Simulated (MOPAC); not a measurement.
# C6H12 (2-hexene): AM1

Aim: the adiabatic ionisation energy of C6H12 (2-hexene) at AM1, from 2 runs. 

The calculation is run with MOPAC 23.2.5.

9 further runs of the same task are left out: 2 that didn't finish, 7 set aside as unsound or not needed.

**Measured values to compare with.**

From CRC Handbook of Chemistry and Physics, for the gas at 298.15 K: heat of formation -12.9 kcal/mol.

The runs below are set against these values where they give the same quantity.

### Step 1. Starting point

The species is C6H12 (18 atoms), meant as a singlet with charge 0. As SMILES, `C/C=C/CCC`. All atoms were displaced at random from a relaxed shape. The run starts from this shape.

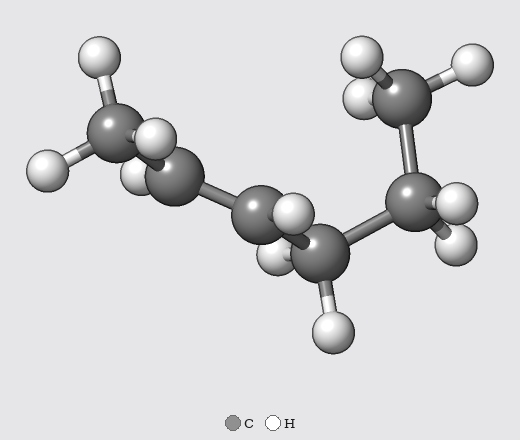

The structure, seen from a chosen angle (carbon grey, hydrogen white).

### Step 2. A structure relaxation at AM1

Input file c6h12.mop:

```
AM1 DISP MULLIK PRECISE GNORM=0.02 CYCLES=300 AUX(PRECISION=6) T=10M THREADS=1
C6H12 optimise

C      0.410709 1     0.120490 1     2.861610 1
C     -0.077190 1    -0.447389 1     1.554169 1
C      0.650295 1    -0.502845 1     0.450905 1
C      0.133615 1    -1.008268 1    -0.861626 1
C      0.108279 1     0.017106 1    -1.984516 1
C     -0.872932 1     1.144123 1    -1.730924 1
H     -0.231475 1     0.943376 1     3.196481 1
H      0.366917 1    -0.647447 1     3.647157 1
H      1.440410 1     0.460370 1     2.767533 1
H     -1.093908 1    -0.819042 1     1.554204 1
H      1.620132 1    -0.105491 1     0.460631 1
H      0.772614 1    -1.895045 1    -1.155439 1
H     -0.890546 1    -1.454329 1    -0.749323 1
H      1.123293 1     0.421983 1    -2.101571 1
H     -0.125076 1    -0.524108 1    -2.916790 1
H     -0.635208 1     1.673576 1    -0.814570 1
H     -1.877705 1     0.736173 1    -1.666191 1
H     -0.844542 1     1.856742 1    -2.562057 1
```

Command:

```sh
$ mopac c6h12.mop
```

c6h12.out:

```text
MOPAC v23.2.5
AM1 CALCULATION RESULTS
[...]
 *  GNORM      - EXIT WHEN GRADIENT NORM DROPS BELOW 0.020
[...]
           Empirical Formula: C6 H12  =    18 atoms
      MOLECULAR POINT GROUP   :   C1
[...]
 CYCLE:     1 TIME:   0.008 TIME LEFT: 10.00M  GRAD.:   118.173 HEAT: -10.21465
[...]
 CYCLE:   110 TIME:   0.000 TIME LEFT: 10.00M  GRAD.:     0.008 HEAT: -15.96394
[...]
     SCF FIELD WAS ACHIEVED
[...]
                              SUM =        -15.96394 KCAL/MOL = FINAL HEAT OF FORMATION
          TOTAL ENERGY            =       -933.91938 EV
          ELECTRONIC ENERGY       =      -4029.96281 EV
          CORE-CORE REPULSION     =       3096.04343 EV
          COSMO AREA              =        148.63 SQUARE ANGSTROMS
          COSMO VOLUME            =        137.91 CUBIC ANGSTROMS
          GRADIENT NORM           =          0.00839          =       0.00198 PER ATOM
          IONIZATION POTENTIAL    =          9.515398 EV
          HOMO LUMO ENERGIES (EV) =         -9.515  1.308
          NO. OF FILLED LEVELS    =         18
          MOLECULAR WEIGHT        =         84.1608         POINT GROUP:  C1
[...]
                             CARTESIAN COORDINATES
   1    C        0.465031111     0.038942608     2.905616550
   2    C       -0.039420192    -0.548235263     1.649418897
   3    C        0.516588416    -0.338459249     0.452539733
   4    C        0.019498367    -0.955277063    -0.800946555
   5    C        0.135992111    -0.025399333    -1.993044515
   6    C       -0.797762201     1.152826736    -1.892014944
   7    H       -0.329837005     0.665859492     3.382850262
   8    H        0.744120245    -0.772723991     3.623910726
   9    H        1.363688859     0.681258634     2.735364909
  10    H       -0.929506131    -1.190702369     1.757241863
  11    H        1.403080124     0.307944748     0.341325674
  12    H        0.625530065    -1.881604831    -1.003747862
  13    H       -1.049467249    -1.278946104    -0.684353096
[...]
              NET ATOMIC CHARGES AND DIPOLE CONTRIBUTIONS
  ATOM NO.   TYPE          CHARGE      No. of ELECS.   s-Pop       p-Pop
    1          C          -0.184553        4.1846     1.21362     2.97094
    2          C          -0.172307        4.1723     1.22626     2.94605
    3          C          -0.164693        4.1647     1.22915     2.93554
    4          C          -0.131350        4.1314     1.20790     2.92345
    5          C          -0.154113        4.1541     1.21567     2.93844
    6          C          -0.210586        4.2106     1.22409     2.98650
    7          H           0.080380        0.9196     0.91962
    8          H           0.080255        0.9197     0.91975
    9          H           0.075821        0.9242     0.92418
   10          H           0.117667        0.8823     0.88233
   11          H           0.120066        0.8799     0.87993
   12          H           0.085843        0.9142     0.91416
[...]
 DIPOLE           X         Y         Z       TOTAL
 POINT-CHG.     0.007     0.007     0.007     0.013
 HYBRID        -0.001    -0.016     0.016     0.023
 SUM            0.006    -0.009     0.023     0.026
[...]
 * JOB ENDED NORMALLY *
[...]
```

Wall time 0.24 s (1 thread of Intel Xeon 6975P-C (Granite Rapids), shared host).

Steps, from the record of the run:

```
step  energy from the first frame kept (eV)  largest force (eV/Å)
   0                                 0.0000                2.1768
   5                                -0.2301                0.4152
  10                                -0.2386                0.1423
  15                                -0.2400                0.0902
  20                                -0.2411                0.0514
  25                                -0.2418                0.0337
  30                                -0.2439                0.0438
  35                                -0.2456                0.0200
  40                                -0.2464                0.0290
  45                                -0.2469                0.0128
  50                                -0.2470                0.0141
  55                                -0.2474                0.0093
  60                                -0.2477                0.0339
  65                                -0.2485                0.0121
  70                                -0.2487                0.0067
  75                                -0.2487                0.0038
  80                                -0.2488                0.0165
  85                                -0.2490                0.0091
  90                                -0.2492                0.0032
  95                                -0.2492                0.0091
 100                                -0.2493                0.0056
 105                                -0.2493                0.0019
 109                                -0.2493                0.0002
```

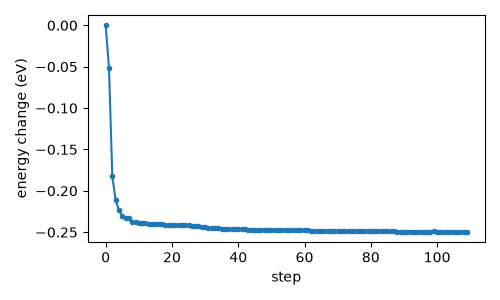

Energy along the run.

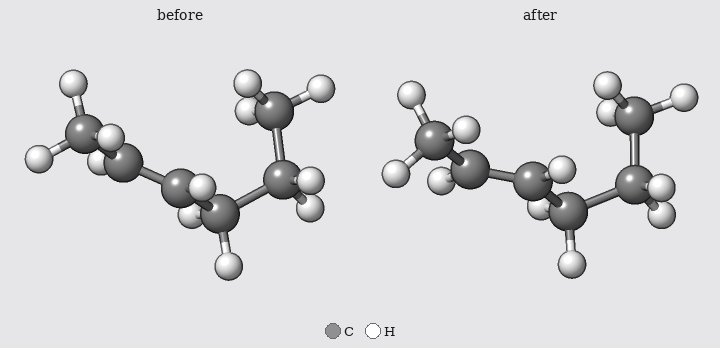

Before and after, at one scale.

After the run. Some bond lengths: C1–C2 1.476 Å, C2–C3 1.336 Å, C3–C4 1.483 Å, C4–C5 1.516 Å, C5–C6 1.507 Å, C1–H7 1.119 Å, C1–H8 1.119 Å, C1–H9 1.118 Å, C2–H10 1.103 Å, C3–H11 1.103 Å, C4–H12 1.125 Å, C4–H13 1.123 Å, C5–H14 1.122 Å, C5–H15 1.122 Å, C6–H16 1.117 Å, C6–H17 1.117 Å. Some angles: C1–C2–C3 123.9°, C2–C3–C4 123.5°, C3–C4–C5 112.6°, C4–C5–C6 112.3°, C1–C2–H10 115.1°, C3–C2–H10 121.0°, C2–C1–H7 110.1°, C2–C1–H8 110.1°, C2–C1–H9 112.0°, C2–C3–H11 121.1°.

### Step 3. The doublet cation: a geometry optimisation at AM1

Input file input.mop:

```
AM1 DOUBLET CHARGE=1 CYCLES=300 DISP GNORM=0.05 THREADS=1 AUX(PRECISION=6)


C 0.465031 1 0.038943 1 2.905617 1
C -0.039420 1 -0.548235 1 1.649419 1
C 0.516588 1 -0.338459 1 0.452540 1
C 0.019498 1 -0.955277 1 -0.800947 1
C 0.135992 1 -0.025399 1 -1.993045 1
C -0.797762 1 1.152827 1 -1.892015 1
H -0.329837 1 0.665859 1 3.382850 1
H 0.744120 1 -0.772724 1 3.623911 1
H 1.363689 1 0.681259 1 2.735365 1
H -0.929506 1 -1.190702 1 1.757242 1
H 1.403080 1 0.307945 1 0.341326 1
H 0.625530 1 -1.881605 1 -1.003748 1
H -1.049467 1 -1.278946 1 -0.684353 1
H 1.193468 1 0.339582 1 -2.080983 1
H -0.093790 1 -0.604929 1 -2.926384 1
H -0.589154 1 1.737420 1 -0.963099 1
H -1.860984 1 0.812387 1 -1.859525 1
H -0.669807 1 1.827134 1 -2.772835 1
```

Command:

```sh
$ mopac input.mop
```

input.out, cut to the lines that bear on the results:

```text
MOPAC v23.2.5
AM1 CALCULATION RESULTS
[...]
 *  GNORM      - EXIT WHEN GRADIENT NORM DROPS BELOW 0.050
[...]
           Empirical Formula: C6 H12  =    18 atoms
      MOLECULAR POINT GROUP   :   C1
[...]
 CYCLE:     1 TIME:   0.000 TIME LEFT:  2.00D  GRAD.:   189.379 HEAT:  192.8614
[...]
 CYCLE:   219 TIME:   0.000 TIME LEFT:  2.00D  GRAD.:     0.049 HEAT:  186.7505
[...]
     SCF FIELD WAS ACHIEVED
[...]
                              SUM =        186.75048 KCAL/MOL = FINAL HEAT OF FORMATION
          TOTAL ENERGY            =       -925.12885 EV
          ELECTRONIC ENERGY       =      -3995.24870 EV
          CORE-CORE REPULSION     =       3070.11985 EV
          COSMO AREA              =        149.72 SQUARE ANGSTROMS
          COSMO VOLUME            =        138.23 CUBIC ANGSTROMS
          GRADIENT NORM           =          0.04853          =       0.01144 PER ATOM
          IONIZATION POTENTIAL    =         15.472900 EV
          ALPHA SOMO LUMO (EV)    =        -15.484 -6.277
          BETA  SOMO LUMO (EV)    =        -15.473 -8.049
          NO. OF ALPHA ELECTRONS  =         18
          NO. OF BETA  ELECTRONS  =         17
          MOLECULAR WEIGHT        =         84.1608         POINT GROUP:  C1
[...]
                             CARTESIAN COORDINATES
[...]
              NET ATOMIC CHARGES AND DIPOLE CONTRIBUTIONS
  ATOM NO.   TYPE          CHARGE      No. of ELECS.   s-Pop       p-Pop
    1          C          -0.279507        4.2795     1.22606     3.05344
    2          C           0.056629        3.9434     1.27800     2.66537
    3          C           0.081549        3.9185     1.28446     2.63399
    4          C          -0.213033        4.2130     1.22303     2.99000
    5          C          -0.168769        4.1688     1.21907     2.94970
    6          C          -0.227192        4.2272     1.22603     3.00117
    7          H           0.185479        0.8145     0.81452
    8          H           0.186242        0.8138     0.81376
    9          H           0.138985        0.8610     0.86102
   10          H           0.182430        0.8176     0.81757
   11          H           0.191032        0.8090     0.80897
   12          H           0.184163        0.8158     0.81584
[...]
                    (S**2)  =    0.754358
[...]
 * JOB ENDED NORMALLY *
[...]
```

Run time: 0.64 s. Hardware: 1 thread of Intel Xeon 6975P-C (Granite Rapids), shared host.

The path in brief:

```
step  energy from the first frame kept (eV)  largest force (eV/Å)
   0                                 0.0000                5.6541
   9                                -0.2457                0.0473
  18                                -0.2480                0.0703
  27                                -0.2520                0.0654
  36                                -0.2564                0.0525
  45                                -0.2586                0.0176
  54                                -0.2597                0.0379
  63                                -0.2622                0.0174
  72                                -0.2625                0.0190
  81                                -0.2641                0.0200
  90                                -0.2642                0.0211
  99                                -0.2643                0.0118
 108                                -0.2644                0.0174
 117                                -0.2645                0.0136
 126                                -0.2645                0.0136
 135                                -0.2645                0.0489
 144                                -0.2643                0.0288
 153                                -0.2645                0.0068
 162                                -0.2645                0.0178
 171                                -0.2647                0.0051
 180                                -0.2646                0.0445
 189                                -0.2648                0.0037
 198                                -0.2649                0.0159
 207                                -0.2650                0.0023
 216                                -0.2650                0.0011
 218                                -0.2650                0.0009
```

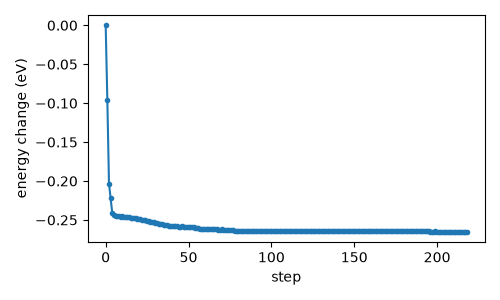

Energy along the run.

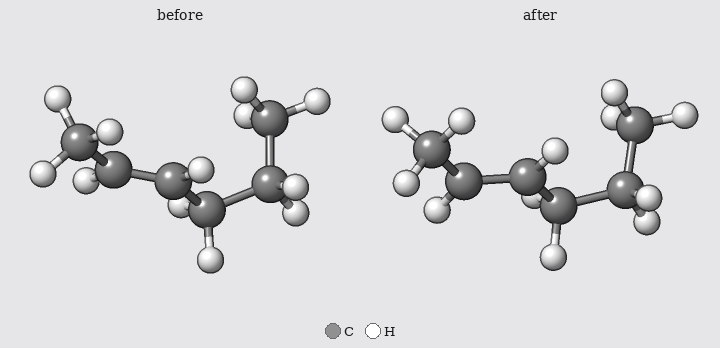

Before and after, at one scale.

After the run. Some bond lengths: C1–C2 1.445 Å, C2–C3 1.414 Å, C3–C4 1.451 Å, C4–C5 1.516 Å, C5–C6 1.507 Å, C1–H7 1.132 Å, C1–H8 1.132 Å, C1–H9 1.119 Å, C2–H10 1.110 Å, C3–H11 1.111 Å, C4–H12 1.140 Å, C4–H13 1.134 Å, C5–H14 1.123 Å, C5–H15 1.124 Å, C6–H16 1.117 Å, C6–H17 1.117 Å. Some angles: C1–C2–C3 122.7°, C2–C3–C4 121.9°, C3–C4–C5 114.3°, C4–C5–C6 112.0°, C1–C2–H10 118.1°, C3–C2–H10 119.2°, C2–C1–H7 110.0°, C2–C1–H8 109.7°, C2–C1–H9 114.2°, C2–C3–H11 119.5°.

### Step 4. Outcome

At AM1:

| quantity | value |
| --- | --- |
| run 1, AM1: total energy at the end | -34.32090 Eh |
| run 1, AM1: dipole moment | 0.03 D |
| run 1, AM1: HOMO energy | -9.52 eV |
| run 1, AM1: LUMO energy | 1.31 eV |
| run 1, AM1: HOMO–LUMO gap | 10.82 eV |
| run 1, AM1: heat of formation | -16.0 kcal/mol |
| doublet cation: total energy at the end | -33.99786 Eh |
| doublet cation: HOMO energy (over α and β) | -15.47 eV |
| doublet cation: LUMO energy (over α and β) | -8.05 eV |
| doublet cation: heat of formation | 186.8 kcal/mol |
| doublet cation: ⟨S²⟩ | 0.754 |
| adiabatic ionisation energy (to the doublet cation, no zero-point term) | 8.791 eV |

The adiabatic ionisation energy (to the doublet cation, no zero-point term) is 8.79 eV (203 kcal/mol). The optimisation (run 1, AM1) took 109 steps and changed the energy by -0.249 eV. The measured heat of formation at 298 K is -12.9 kcal/mol (CRC Handbook of Chemistry and Physics); the method is off by -3.1 kcal/mol. The optimisation (doublet cation) took 218 steps and changed the energy by -0.265 eV.
